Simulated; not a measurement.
**Fe₂As: density, localisation and related maps**

Input file:

```
crystal:
  lattice:
    - [3.627, 0.0, 0.0]
    - [0.0, 3.627, 0.0]
    - [0.0, 0.0, 11.946]
  atoms:
    - { symbol: Fe, position: [0.0, 0.0, 0.0], spin: 2.0 }
    - { symbol: Fe, position: [0.0, 0.0, 0.5], spin: -2.0 }
    - { symbol: Fe, position: [0.5, 0.5, 0.0], spin: 2.0 }
    - { symbol: Fe, position: [0.5, 0.5, 0.5], spin: -2.0 }
    - { symbol: Fe, position: [0.0, 0.5, 0.165], spin: 2.0 }
    - { symbol: Fe, position: [0.0, 0.5, 0.665], spin: -2.0 }
    - { symbol: Fe, position: [0.5, 0.0, 0.335], spin: -2.0 }
    - { symbol: Fe, position: [0.5, 0.0, 0.835], spin: 2.0 }
    - { symbol: As, position: [0.0, 0.5, 0.3675] }
    - { symbol: As, position: [0.0, 0.5, 0.8675] }
    - { symbol: As, position: [0.5, 0.0, 0.1325] }
    - { symbol: As, position: [0.5, 0.0, 0.6325] }
magnetization:
  spin_polarized: true
scf:
  occupations: { method: gaussian, width: 0.05 }
output:
  forces: true
  stress: true
  populations: true
  write_density: true
  write_potential: true
  elf: true
  volumetric_format: npy
hamiltonian:
  xc: pbesol
kpoints:
  mp_grid: { grid: [14, 14, 4] }
```

Launched as:

```sh
dft run input.yaml --threads 2 --pin off --max-ram 6144MiB --backend cpu --events-out ev --progress --plain --runs-dir out
```

Below, planes, directions and counts refer to the conventional cell (a = 3.63 Å, b = 3.63 Å, c = 11.95 Å, α = 90.00°, β = 90.00°, γ = 90.00°).

Space group P4/nmm; computed pressure about −11 GPa in this cell; spin-polarised.

The calculation used an electronic-structure code, DFT PBEsol, scalar-relativistic, plane waves, PAW.

In a PAW calculation such maps are meaningful between the atoms, not at the nuclei.

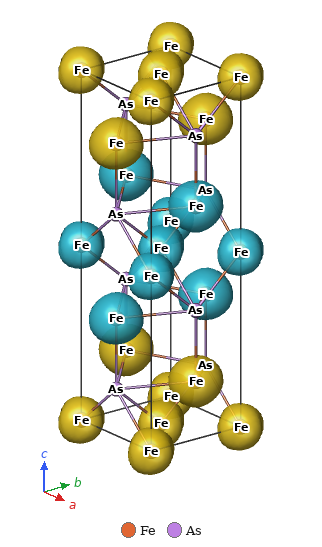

Figure 1. Isosurfaces of the spin density (up minus down) at +0.15 (yellow) and −0.15 e/Å³ (cyan), seen at an oblique angle. Sticks mark near contacts.

> Which atoms carry the moments, and with what signs?

The spin density sits on Fe: +2.2 μB (×2), +1.3 μB (×2), −1.3 μB (×2) and −2.2 μB (×2) in one cell of 12 atoms: antiferromagnetic in this solution, which needn't be the ground state, with nearest magnetic neighbours parallel and the sign changing further off. The cell of the calculation (12 atoms) carries 0.0 μB of net spin moment.

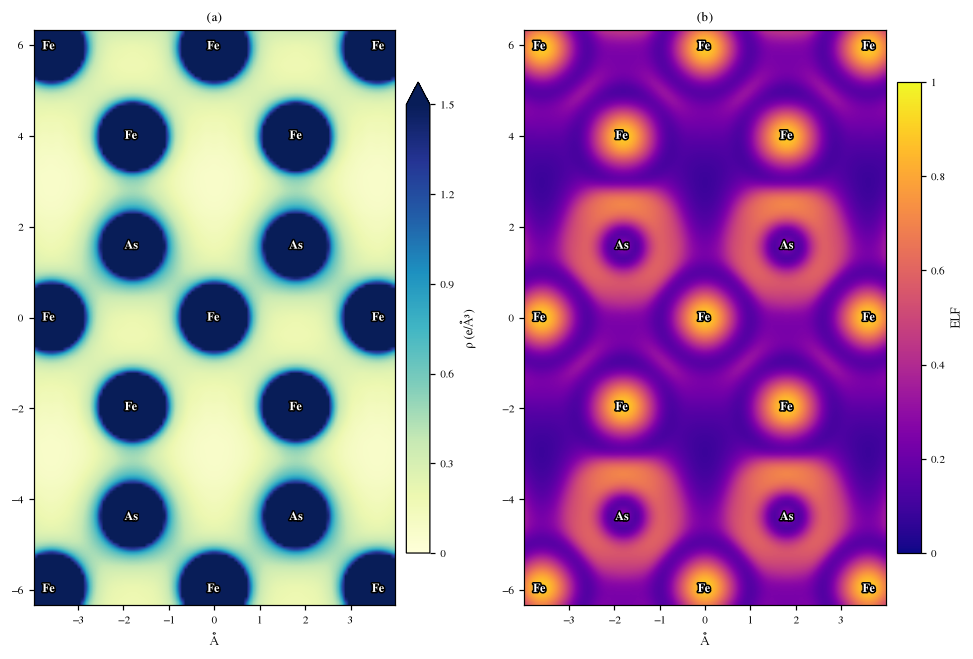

Figure 2. (a) valence electron density; (b) ELF on the (010) plane of the conventional cell.

> Read the bonding off the picture.

The plane passes through Fe and As nuclei. Fe–As (2.41 Å): the density is about 0.46 e/Å³ at the midpoint; the ELF is about 0.40 at the midpoint. Between the atoms the lowest density in this plane is 0.07 e/Å³. The features right at Fe lie inside the PAW spheres, where the map follows smoothed inner orbitals and isn't to be read closely.

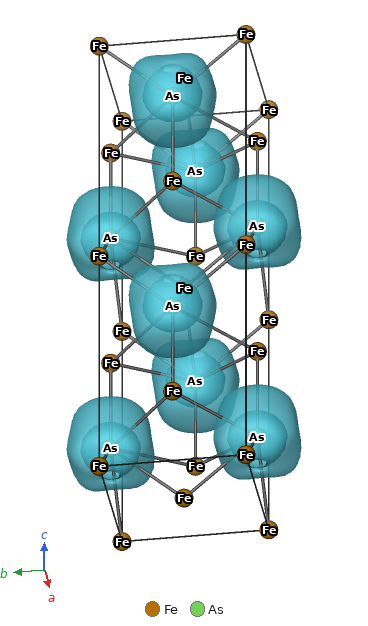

Figure 3. Isosurface of the electron localisation function at 0.55 (cyan), seen at an oblique angle. Core shells and regions of very low density are left out. Sticks mark near contacts.

> Where are the electrons localised?

The ELF exceeds this value in four regions wrapped around As (the valence shell of each), counted in one cell of 12 atoms. Any copies at cell faces, edges or corners count once. Profiles from the grid: Fe–As (2.59 Å): the ELF is about 0.40 at the midpoint.

> Does the calculation give a band gap?

It is metallic or semimetallic at this level of theory: no gap opens.

Cost: the PBEsol single point behind this (12 atoms in its input) took 2.1 min (wall time) on 2 threads of Intel Xeon 6975P-C (Granite Rapids), with a peak memory of 2.6 GiB. The host was shared with other jobs. The program was a development build.
